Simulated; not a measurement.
# I_O (−1) in a 72-atom cell of ZnO (P6_3mc)

One charge state (−1) of a substitutional impurity in ZnO (P6_3mc), run in a cell of 72 host atoms with 1 O taken out and 1 I put in.

Main program and level: unnamed code; plane-wave PAW DFT, r2SCAN; relaxation and single points of a defect supercell at fixed charge in a uniform background.

**1. The starting structure**

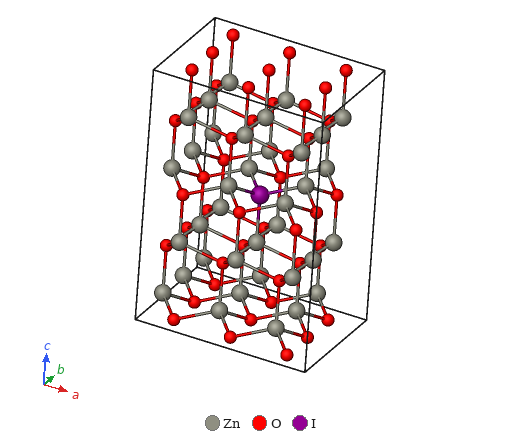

Start, viewed slightly off an axis; zinc grey, oxygen red, iodine purple. Some periodic images of atoms are drawn too.

The cell holds 72 atoms: 36 Zn, 35 O and 1 I. Cell: a = 9.705 Å, b = 9.705 Å, c = 10.424 Å, α = 90.0°, β = 90.0°, γ = 120.0°. It derives from ZnO (space group P6_3mc). Nearest the centre at fractional (0.556, 0.444, 0.440): I35 at 0.00 Å, Zn30 at 1.97 Å, Zn62 at 1.97 Å, Zn38 at 1.97 Å, Zn33 at 1.98 Å, O32 at 3.21 Å, O28 at 3.21 Å, O64 at 3.21 Å. The cell carries charge −1.

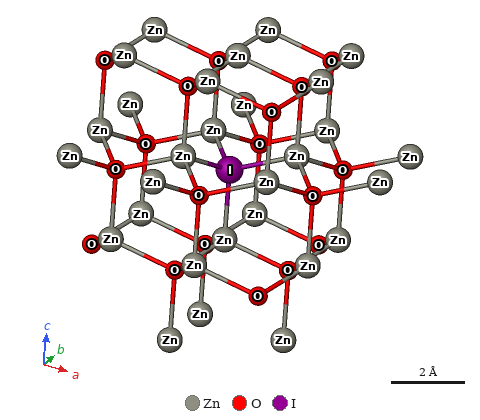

The atoms within 5 Å of the centre.

The host's dielectric constants go in as inputs: (5.30, 5.30, 5.34) for the electrons alone, (10.07, 10.07, 10.93) with the ions, from a response run on this crystal (DFPT, PBEsol) at that run's own cell.

The cell's shortest repeat is 9.7 Å.

**2. Relaxation, r2SCAN**

Each atom starts 0.05 Å or so off its site in a random direction: a symmetric start keeps its symmetry, and would miss off-centre moves and Jahn–Teller distortions. Forces are taken at one point at (¼, ¼, ¼). The cell holds 1 electron more than the neutral one, with a uniform background that keeps it neutral on the whole.

Contents of qm1.relax/input.yaml:

```yaml
crystal:
  lattice:
    - [9.70468648, 0.0, 0.0]
    - [-4.85234324, 8.40450503, 0.0]
    - [0.0, 0.0, 10.424417]
  atoms:
    - { symbol: Zn, position: [0.22222222, 0.11111111, 0.25020876] }
    - { symbol: Zn, position: [0.11111111, 0.22222222, 0.00020876] }
    - { symbol: O, position: [0.22222222, 0.11111111, 0.43994624] }
    - { symbol: O, position: [0.11111111, 0.22222222, 0.18994624] }
    - { symbol: Zn, position: [0.22222222, 0.11111111, 0.75020876] }
    - { symbol: Zn, position: [0.11111111, 0.22222222, 0.50020876] }
    - { symbol: O, position: [0.22222222, 0.11111111, 0.93994624] }
    - { symbol: O, position: [0.11111111, 0.22222222, 0.68994624] }
    - { symbol: Zn, position: [0.22222222, 0.44444444, 0.25020876] }
    - { symbol: Zn, position: [0.11111111, 0.55555556, 0.00020876] }
    - { symbol: O, position: [0.22222222, 0.44444444, 0.43994624] }
    - { symbol: O, position: [0.11111111, 0.55555556, 0.18994624] }
    - { symbol: Zn, position: [0.22222222, 0.44444444, 0.75020876] }
    - { symbol: Zn, position: [0.11111111, 0.55555556, 0.50020876] }
    - { symbol: O, position: [0.22222222, 0.44444444, 0.93994624] }
    - { symbol: O, position: [0.11111111, 0.55555556, 0.68994624] }
    - { symbol: Zn, position: [0.22222222, 0.77777778, 0.25020876] }
    - { symbol: Zn, position: [0.11111111, 0.88888889, 0.00020876] }
    - { symbol: O, position: [0.22222222, 0.77777778, 0.43994624] }
    - { symbol: O, position: [0.11111111, 0.88888889, 0.18994624] }
    - { symbol: Zn, position: [0.22222222, 0.77777778, 0.75020876] }
    - { symbol: Zn, position: [0.11111111, 0.88888889, 0.50020876] }
    - { symbol: O, position: [0.22222222, 0.77777778, 0.93994624] }
    - { symbol: O, position: [0.11111111, 0.88888889, 0.68994624] }
    - { symbol: Zn, position: [0.55555556, 0.11111111, 0.25020876] }
    - { symbol: Zn, position: [0.44444444, 0.22222222, 0.00020876] }
    - { symbol: O, position: [0.55555556, 0.11111111, 0.43994624] }
    - { symbol: O, position: [0.44444444, 0.22222222, 0.18994624] }
    - { symbol: Zn, position: [0.55555556, 0.11111111, 0.75020876] }
    - { symbol: Zn, position: [0.44444444, 0.22222222, 0.50020876] }
    - { symbol: O, position: [0.55555556, 0.11111111, 0.93994624] }
    - { symbol: O, position: [0.44444444, 0.22222222, 0.68994624] }
    - { symbol: Zn, position: [0.55555556, 0.44444444, 0.25020876] }
    - { symbol: Zn, position: [0.44444444, 0.55555556, 0.00020876] }
    - { symbol: I, position: [0.55555556, 0.44444444, 0.43994624] }
    - { symbol: O, position: [0.44444444, 0.55555556, 0.18994624] }
    - { symbol: Zn, position: [0.55555556, 0.44444444, 0.75020876] }
    - { symbol: Zn, position: [0.44444444, 0.55555556, 0.50020876] }
    - { symbol: O, position: [0.55555556, 0.44444444, 0.93994624] }
    - { symbol: O, position: [0.44444444, 0.55555556, 0.68994624] }
    - { symbol: Zn, position: [0.55555556, 0.77777778, 0.25020876] }
    - { symbol: Zn, position: [0.44444444, 0.88888889, 0.00020876] }
    - { symbol: O, position: [0.55555556, 0.77777778, 0.43994624] }
    - { symbol: O, position: [0.44444444, 0.88888889, 0.18994624] }
    - { symbol: Zn, position: [0.55555556, 0.77777778, 0.75020876] }
    - { symbol: Zn, position: [0.44444444, 0.88888889, 0.50020876] }
    - { symbol: O, position: [0.55555556, 0.77777778, 0.93994624] }
    - { symbol: O, position: [0.44444444, 0.88888889, 0.68994624] }
    - { symbol: Zn, position: [0.88888889, 0.11111111, 0.25020876] }
    - { symbol: Zn, position: [0.77777778, 0.22222222, 0.00020876] }
    - { symbol: O, position: [0.88888889, 0.11111111, 0.43994624] }
    - { symbol: O, position: [0.77777778, 0.22222222, 0.18994624] }
    - { symbol: Zn, position: [0.88888889, 0.11111111, 0.75020876] }
    - { symbol: Zn, position: [0.77777778, 0.22222222, 0.50020876] }
    - { symbol: O, position: [0.88888889, 0.11111111, 0.93994624] }
    - { symbol: O, position: [0.77777778, 0.22222222, 0.68994624] }
    - { symbol: Zn, position: [0.88888889, 0.44444444, 0.25020876] }
    - { symbol: Zn, position: [0.77777778, 0.55555556, 0.00020876] }
    - { symbol: O, position: [0.88888889, 0.44444444, 0.43994624] }
    - { symbol: O, position: [0.77777778, 0.55555556, 0.18994624] }
    - { symbol: Zn, position: [0.88888889, 0.44444444, 0.75020876] }
    - { symbol: Zn, position: [0.77777778, 0.55555556, 0.50020876] }
    - { symbol: O, position: [0.88888889, 0.44444444, 0.93994624] }
    - { symbol: O, position: [0.77777778, 0.55555556, 0.68994624] }
    - { symbol: Zn, position: [0.88888889, 0.77777778, 0.25020876] }
    - { symbol: Zn, position: [0.77777778, 0.88888889, 0.00020876] }
    - { symbol: O, position: [0.88888889, 0.77777778, 0.43994624] }
    - { symbol: O, position: [0.77777778, 0.88888889, 0.18994624] }
    - { symbol: Zn, position: [0.88888889, 0.77777778, 0.75020876] }
    - { symbol: Zn, position: [0.77777778, 0.88888889, 0.50020876] }
    - { symbol: O, position: [0.88888889, 0.77777778, 0.93994624] }
    - { symbol: O, position: [0.77777778, 0.88888889, 0.68994624] }
  host:
    repeats: [3, 3, 2]
    atoms:
      - { symbol: Zn, position: [0.66666667, 0.33333333, 0.50041752] }
      - { symbol: Zn, position: [0.33333333, 0.66666667, 0.00041752] }
      - { symbol: O, position: [0.66666667, 0.33333333, 0.87989248] }
      - { symbol: O, position: [0.33333333, 0.66666667, 0.37989248] }
total_charge: -1
basis:
  ecutwfc: 500
  xc_grid: 2
hamiltonian:
  xc: r2scan
  pseudopotentials: { kind: paw, paw: { folder: soft_1 } }
kpoints:
  mp_grid: { grid: [1, 1, 1], shift: [0.25, 0.25, 0.25] }
scf:
  occupations: { method: fixed }
  max_iter: 60
output:
  forces: true
  charged_corrections:
    epsilon: [5.3, 5.3, 5.34]
    static_epsilon: [10.07, 10.07, 10.93]
    defect_position: [0.555556, 0.444444, 0.439946]
relax:
  f_tol: 0.02
  max_steps: 80
  random_displacement: { amplitude: 0.05, seed: 6760 }
checkpoint:
  write: "../qm1.relax.run"
  compress: false
  write_wavefunctions: true
  write_every: 100000
```

Started as:

```console
dft run input.yaml --threads 8 --pin off --max-ram 15073MiB --backend cpu --events-out ev --progress --plain --runs-dir out
```

Numbers of over 12 decimals in the logs are rounded to 6 here.

The log of the run:

```text
[... repeated set-up lines and file paths are left out, and long positions are rounded to six places ...]
Engine: dft, aarch64-unknown-linux-gnu
Pseudopotentials: kind: paw
Pseudopotential: Zn, paw, valence charge 12, recommended cutoff 500 eV (meta_gga), soft_1/Zn.paw
Pseudopotential: O, paw, valence charge 6, recommended cutoff 500 eV (meta_gga), soft_1/O.paw
Pseudopotential: I, paw, valence charge 17, recommended cutoff 500 eV (meta_gga), soft_1/I.paw
Functional definition: r2SCAN
  parameter k0 = 0.174
  parameter k1 = 0.065
  parameter a1 = 4.9479
  exchange = r2scan_x(k0 = k0, k1 = k1, a1 = a1)
  correlation = r2scan_c
Crystal: 72 atoms, lattice volume = 850.248 Å³
Basis set: ecut = 500 eV, 21561 PW (Γ), exchange–correlation on 144×144×160 points (8 copies of the dense FFT grid, shifted against one another)
Bands: 402, of which v1, the nominal top of the filled ones, is band 330 counted from 1 (329 counted from 0)
Symmetry: 1 space group operations
k-points: 1
Non-local potential: Zn, projectors of the file, l = 0: 2, l = 1: 2, l = 2: 3, l = 3: 1
Non-local potential: O, projectors of the file, l = 0: 2, l = 1: 2, l = 2: 1
Non-local potential: I, projectors of the file, l = 0: 2, l = 1: 2, l = 2: 2, l = 3: 1
PAW form: soft (Blöchl's): semilocal exchange-correlation on the pseudo side does not see the compensation charge
PAW frozen core: Zn, regenerated for the run's functional (the file was generated under x = pbe(κ = 0.804, μ = 0.219515), c = pbe(β = 0.066725))
PAW frozen core: O, regenerated for the run's functional (the file was generated under x = pbe(κ = 0.804, μ = 0.219515), c = pbe(β = 0.066725))
PAW frozen core: I, regenerated for the run's functional (the file was generated under x = pbe(κ = 0.804, μ = 0.219515), c = pbe(β = 0.066725))
PAW one-centre angular grid: Zn, 590 points (default); XC on 160 Gauss nodes
PAW one-centre angular grid: O, 302 points (default); XC on 160 Gauss nodes
PAW one-centre angular grid: I, 590 points (default); XC on 160 Gauss nodes
Initial density: superposition of atomic densities (chi_scale 0.1, normalization cell, long waves kept (reshape's long-wave potential 0.18 eV rms))
Initial wavefunctions: pseudopotential atomic-orbital guess
Functional: x = r2scan, c = r2scan; τ floored in thin density (d = 2e-4 eV/Å³)
SCF iter   1: F=—  HF=-147165.196464 eV  |F-HF|=—  |Δ(HF+E_count)|=         —  Δρ=1.15e-1  dr2=5.86e1  dr2_τ=1.65e0  ethr=3.10e-3  ⟨swp⟩=6.0  Hψ=1683  notcnv=0  defer=70
preconditioner: auto → Resta (q_TF=auto, 2.616 Å⁻¹)  ε∞=5.8  [insulator: Δε(μ)=0.846 eV  Ē_g=14.874 eV  n_scr=242 (ndim 8)  ℏωp=32.5 eV  f_vac=0.000  ε∞_Penn≈5.8]
SCF iter   2: F=—  HF=-147152.173403 eV  |F-HF|=—  |Δ(HF+E_count)|=    1.30e1  Δρ=2.84e-2  dr2=5.69e0  dr2_τ=2.77e-1  ethr=3.10e-3  ⟨swp⟩=3.0  Hψ=739  notcnv=0  defer=69
SCF iter   3: F=—  HF=-147151.628290 eV  |F-HF|=—  |Δ(HF+E_count)|=   5.45e-1  Δρ=2.07e-2  dr2=2.77e0  dr2_τ=6.83e-2  ethr=8.63e-4  ⟨swp⟩=3.0  Hψ=627  notcnv=0  defer=70
SCF iter   4: F=—  HF=-147151.653442 eV  |F-HF|=—  |Δ(HF+E_count)|=   2.52e-2  Δρ=7.92e-3  dr2=2.47e-1  dr2_τ=8.78e-3  ethr=4.20e-4  ⟨swp⟩=3.0  Hψ=634  notcnv=0  defer=70
SCF iter   5: F=—  HF=-147151.825032 eV  |F-HF|=—  |Δ(HF+E_count)|=   1.72e-1  Δρ=4.12e-3  dr2=9.90e-2  dr2_τ=2.83e-3  ethr=3.75e-5  ⟨swp⟩=3.0  Hψ=738  notcnv=0  defer=70
SCF iter   6: F=—  HF=-147151.785903 eV  |F-HF|=—  |Δ(HF+E_count)|=   3.91e-2  Δρ=1.81e-3  dr2=1.40e-2  dr2_τ=1.48e-4  ethr=1.50e-5  ⟨swp⟩=3.0  Hψ=634  notcnv=0  defer=70
SCF iter   7: F=—  HF=-147151.787882 eV  |F-HF|=—  |Δ(HF+E_count)|=   1.98e-3  Δρ=6.35e-4  dr2=2.12e-3  dr2_τ=1.46e-4  ethr=2.12e-6  ⟨swp⟩=3.0  Hψ=750  notcnv=0  defer=70
SCF iter   8: F=—  HF=-147151.788047 eV  |F-HF|=—  |Δ(HF+E_count)|=   1.66e-4  Δρ=1.90e-4  dr2=1.69e-4  dr2_τ=1.09e-5  ethr=3.21e-7  ⟨swp⟩=3.0  Hψ=732  notcnv=0  defer=70
SCF iter   9: F=—  HF=-147151.788080 eV  |F-HF|=—  |Δ(HF+E_count)|=   3.23e-5  Δρ=5.19e-5  dr2=1.83e-5  dr2_τ=6.23e-7  ethr=2.56e-8  ⟨swp⟩=3.0  Hψ=631  notcnv=0  defer=70
SCF iter  10: F=—  HF=-147151.788087 eV  |F-HF|=—  |Δ(HF+E_count)|=   7.20e-6  Δρ=5.29e-5  dr2=1.25e-5  dr2_τ=4.56e-7  ethr=1.52e-9  ⟨swp⟩=6.0  Hψ=1533  notcnv=0
SCF iter  11: F=-147151.788079 eV  HF=-147151.788080 eV  |F-HF|=7.31e-7  |Δ(HF+E_count)|=   6.79e-6  Δρ=2.01e-5  dr2=1.55e-6  dr2_τ=1.03e-7  ethr=1.52e-9  ⟨swp⟩=5.0  Hψ=1473  notcnv=0
SCF 1 converged in 11 iterations: F = -147151.788079 eV  dr2 = 1.55e-6
  greatest PAW one-centre occupation: 0.999 electrons in one spin orbital (limit 2), on the I atom at site 34 (counted from 0), in its partial waves of l = 2
relax step   1: F+E_penalty+E_count = -147151.78807940 eV  Δ(F+E_penalty+E_count) = +0.000e0 eV  max|allowed force component| = 1.563e1 eV/Å  Δτ_max = 0.0000 Å  (11 SCF iters, dr2 threshold 1.00e-5 eV, accepted)
[... the SCF cycles and remarks between the steps are left out from here to the last step ...]
relax step   2: F+E_penalty+E_count = -147159.64815732 eV  Δ(F+E_penalty+E_count) = -7.860e0 eV  max|allowed force component| = 6.362e0 eV/Å  Δτ_max = 0.1949 Å  (7 SCF iters, dr2 threshold 1.00e-4 eV, accepted)
relax step   3: F+E_penalty+E_count = -147163.22247553 eV  Δ(F+E_penalty+E_count) = -3.574e0 eV  max|allowed force component| = 2.732e0 eV/Å  Δτ_max = 0.1785 Å  (7 SCF iters, dr2 threshold 1.00e-4 eV, accepted)
relax step   4: F+E_penalty+E_count = -147164.45286762 eV  Δ(F+E_penalty+E_count) = -1.230e0 eV  max|allowed force component| = 8.392e-1 eV/Å  Δτ_max = 0.1866 Å  (7 SCF iters, dr2 threshold 1.00e-4 eV, accepted)
relax step   5: F+E_penalty+E_count = -147164.62588641 eV  Δ(F+E_penalty+E_count) = -1.730e-1 eV  max|allowed force component| = 1.290e-1 eV/Å  Δτ_max = 0.2000 Å  (6 SCF iters, dr2 threshold 6.64e-5 eV, accepted)
relax step   6: F+E_penalty+E_count = -147164.60912043 eV  Δ(F+E_penalty+E_count) = +1.677e-2 eV  max|allowed force component| = 3.655e-1 eV/Å  Δτ_max = 0.0967 Å  (8 SCF iters, dr2 threshold 1.04e-6 eV, rejected (line search))
relax step   7: F+E_penalty+E_count = -147164.63856467 eV  Δ(F+E_penalty+E_count) = -1.268e-2 eV  max|allowed force component| = 8.104e-2 eV/Å  Δτ_max = 0.0398 Å  (9 SCF iters, accepted)
relax step   8: F+E_penalty+E_count = -147164.63944039 eV  Δ(F+E_penalty+E_count) = -8.757e-4 eV  max|allowed force component| = 3.609e-2 eV/Å  Δτ_max = 0.0121 Å  (6 SCF iters, dr2 threshold 4.10e-7 eV, accepted)
relax step   9: F+E_penalty+E_count = -147164.63912155 eV  Δ(F+E_penalty+E_count) = +3.188e-4 eV  max|allowed force component| = 1.228e-2 eV/Å  Δτ_max = 0.0048 Å  (7 SCF iters, rejected (line search))
SCF iter   1: F=—  HF=-147164.636779 eV  |F-HF|=—  |Δ(HF+E_count)|=         —  Δρ=6.55e-4  dr2=1.46e-3  dr2_τ=1.72e-2  ethr=2.19e-6  ⟨swp⟩=5.0  Hψ=914  notcnv=0  defer=70
SCF iter   2: F=—  HF=-147164.638816 eV  |F-HF|=—  |Δ(HF+E_count)|=   2.04e-3  Δρ=3.44e-4  dr2=3.52e-4  dr2_τ=1.75e-5  ethr=2.21e-7  ⟨swp⟩=2.0  Hψ=767  notcnv=0  defer=70
SCF iter   3: F=—  HF=-147164.638841 eV  |F-HF|=—  |Δ(HF+E_count)|=   2.49e-5  Δρ=7.02e-5  dr2=1.89e-5  dr2_τ=3.49e-6  ethr=5.33e-8  ⟨swp⟩=3.0  Hψ=666  notcnv=0  defer=68
SCF iter   4: F=—  HF=-147164.639558 eV  |F-HF|=—  |Δ(HF+E_count)|=   7.16e-4  Δρ=2.31e-5  dr2=2.78e-6  dr2_τ=2.18e-7  ethr=2.87e-9  ⟨swp⟩=2.0  Hψ=660  notcnv=0  defer=69
SCF iter   5: F=—  HF=-147164.639558 eV  |F-HF|=—  |Δ(HF+E_count)|=   3.47e-7  Δρ=1.12e-5  dr2=7.05e-7  dr2_τ=3.12e-8  ethr=4.21e-10  ⟨swp⟩=2.0  Hψ=660  notcnv=0  defer=69
SCF iter   6: F=—  HF=-147164.639558 eV  |F-HF|=—  |Δ(HF+E_count)|=   2.00e-7  Δρ=5.47e-6  dr2=2.02e-7  dr2_τ=1.34e-8  ethr=1.07e-10  ⟨swp⟩=2.0  Hψ=625  notcnv=0  defer=69
SCF iter   7: F=-147164.639558 eV  HF=-147164.639558 eV  |F-HF|=2.33e-10  |Δ(HF+E_count)|=   2.97e-9  Δρ=1.08e-6  dr2=8.11e-9  dr2_τ=4.77e-10  ethr=1.52e-11  ⟨swp⟩=4.0  Hψ=1354  notcnv=0
SCF 10 converged in 7 iterations: F = -147164.639558 eV  dr2 = 8.11e-9
relax step  10: F+E_penalty+E_count = -147164.63955807 eV  Δ(F+E_penalty+E_count) = -1.177e-4 eV  max|allowed force component| = 1.043e-2 eV/Å  Δτ_max = 0.0024 Å  (7 SCF iters, accepted)
NSCF: frozen V_eff on 1 k-points
the band table was solved once a step of the walk had ended and its energy, with any forces and stress, was formed, with the checks that follow a solve (1559 applications of the Hamiltonian). They found nothing against the state; [...]
iter 1 solved again at ethr=1.22e-12 eV; its pass at ethr=3.10e-3 eV (dr2=8.06e-9 eV) is discarded
SCF iter   1: F=—  HF=-147164.639558 eV  |F-HF|=—  |Δ(HF+E_count)|=         —  Δρ=1.08e-6  dr2=8.10e-9  dr2_τ=4.75e-10  ethr=1.22e-12  ⟨swp⟩=2.0  Hψ=1443  notcnv=0
SCF iter   2: F=-147164.639558 eV  HF=-147164.639558 eV  |F-HF|=6.98e-10  |Δ(HF+E_count)|=  7.86e-10  Δρ=6.05e-7  dr2=3.06e-9  dr2_τ=6.89e-11  ethr=1.22e-12  ⟨swp⟩=3.0  Hψ=853  notcnv=0
SCF 11 converged in 2 iterations: F = -147164.639558 eV  dr2 = 3.06e-9
NSCF: frozen V_eff on 1 k-points
the band table was solved once a step of the walk had ended and its energy, with any forces and stress, was formed, with the checks that follow a solve (1145 applications of the Hamiltonian). They found nothing against the state; [...]
SCF converged after 2 iterations
Free energy (F): -147164.639558 eV
Harris-Foulkes:  -147164.639558 eV  (|F-HF|=6.98e-10)
Internal energy: -147164.639558 eV  (E = F + TS)
E sigma→0 (E₀):  -147164.639558 eV
Fermi energy:    9.956672 eV
--- Per-component energies (eV) ---
  E_band       = 746.966320
  E_kinetic    = 11376.972194
  E_local      = -80864.863066  (includes V_loc(G=0)·N_el)
  E_nonlocal   = 31875.011653
  E_hartree    = 30664.483411
  E_xc         = -5097.473719
  E_vxc        = -5533.567813  (∫ρ·V_xc dr)
  E_paw        = -79645.672125  (= ΣΔE_a)
  E_vpaw       = -17759.848472  (= ΣTr[D̂ρ^β])
  E_aug_tail   = 0.010535  (compensation charges beyond the density's cutoff)
  E_vtau       = 324.284857  (kinetic-family band-sum trace: ∫τ·v_τ [+ j·A + Jᵃ·Aᵃ] dr)
  E_ewald      = -55465.489385
  E_core_change = -7.619056  (= ΣΔE_core)
  E_smearing   = -0.000000  (= −TS)
  E_closure    = 0.000000  (closes the sum)
  E_deformation_potential = -14.554298  (in the stress; not in F)
  Σ components = -147164.639558   (vs F -147164.639558, Δ=0.00e0)
--- Forces (eV/Å), atoms counted from 1 ---
  atom   1  Zn    -0.00032170     0.00059563    -0.00116913
  atom   2  Zn     0.00014393    -0.00006759    -0.00093143
  [... 25 atoms left out ...]
  atom  28  O     -0.00054478    -0.00036874    -0.00105827
  [... 1 atom left out ...]
  atom  30  Zn    -0.00132206     0.00104152     0.00170666
  [... 1 atom left out ...]
  atom  32  O     -0.00004854     0.00203313    -0.00085804
  atom  33  Zn     0.00008770    -0.00065659     0.00108562
  [... 1 atom left out ...]
  atom  35  I     -0.00010574    -0.00064619     0.01071092
  [... 2 atoms left out ...]
  atom  38  Zn    -0.00130938    -0.00152432     0.00279528
  [... 1 atom left out ...]
  atom  40  O      0.00187605    -0.00076897    -0.00082443
  [... 19 atoms left out ...]
  atom  60  O      0.00029287     0.00101103    -0.00117781
  [... 1 atom left out ...]
  atom  62  Zn     0.00096687    -0.00103351     0.00395163
  [... 1 atom left out ...]
  atom  64  O     -0.00315623    -0.00103351    -0.00019516
  [... 8 atoms left out ...]
  max |Σ_I F_I| component: 1.99e-2 eV/Å
--- Charged-cell corrections in eV (Makov–Payne, q = -1.000 e, ε = [10.070, 10.070, 10.930]) ---
  F (periodic)     = -147164.639558  (uncorrected; the corrections below are reported, never added to it)
  E_corr1          = +0.209311  (monopole, q²α_M/2ε̄L, of the cell on which ε is isotropic)
  F Makov-Payne    = -147164.430247  (F + E_corr1; no measured alignment; for a localised charge, not one spread in a band: unchecked)
  no potential alignment in this run, which stands beside a crystal: run the host's input off dft write-host-input, and read the two finished runs by dft place-levels (neither reads a slab, a wire or a sheet, whose cell leaves a vacuum)
--- Band table (eV) ---
  k-point 0: bands = ["-37.9983", "-37.9953", "-37.9918", "-37.9841", [... 394 left out ...] "17.8837", "18.0701", "18.1371", "18.1926"]
--- Relaxed structure (10 steps of the walk, 8 accepted, 0 SCFs on fresh bases) ---
  F+E_penalty+E_count = -147164.63955807 eV   max|allowed force component| = 1.043e-2 eV/Å
  atoms:
    - { symbol: Zn, position: [0.223439, 0.111951, 0.248256] }
    - { symbol: Zn, position: [0.108220, 0.221525, 0.004177] }
    [... 25 atoms left out ...]
    - { symbol: O, position: [0.439443, 0.213831, 0.176731] }
    [... 1 atom left out ...]
    - { symbol: Zn, position: [0.414906, 0.164665, 0.523728] }
    [... 1 atom left out ...]
    - { symbol: O, position: [0.441352, 0.218462, 0.704329] }
    - { symbol: Zn, position: [0.555045, 0.444900, 0.176169] }
    [... 1 atom left out ...]
    - { symbol: I, position: [0.556164, 0.445486, 0.428828] }
    [... 2 atoms left out ...]
    - { symbol: Zn, position: [0.414836, 0.585606, 0.523388] }
    [... 1 atom left out ...]
    - { symbol: O, position: [0.441269, 0.558755, 0.704072] }
    [... 19 atoms left out ...]
    - { symbol: O, position: [0.786256, 0.560843, 0.176473] }
    [... 1 atom left out ...]
    - { symbol: Zn, position: [0.836777, 0.586021, 0.523934] }
    [... 1 atom left out ...]
    - { symbol: O, position: [0.781843, 0.558889, 0.704197] }
    [... 8 atoms left out ...]
```

It took 3 min on 8 threads of Arm Neoverse V2, shared host; peak memory 3 GiB; 23 min of CPU time.

(Continued in part 2 of 2.)

[Logs are printed without paths, hosts, clocks, repeated set-up lines and the standing remarks that a program may print on its own settings, such as how far it seeks lower states.]

[Hosts, paths, dates, database ids (printed as entryN), source tags and the programs' standing remarks are cut or masked in the printed files.]

[A defect's name tells the site on which it was built; relaxed atoms can leave that site.]

[For some hosts the program warned that the k-mesh of the response run may be too coarse for force constants and the static dielectric constant; such warnings are not shown here.]
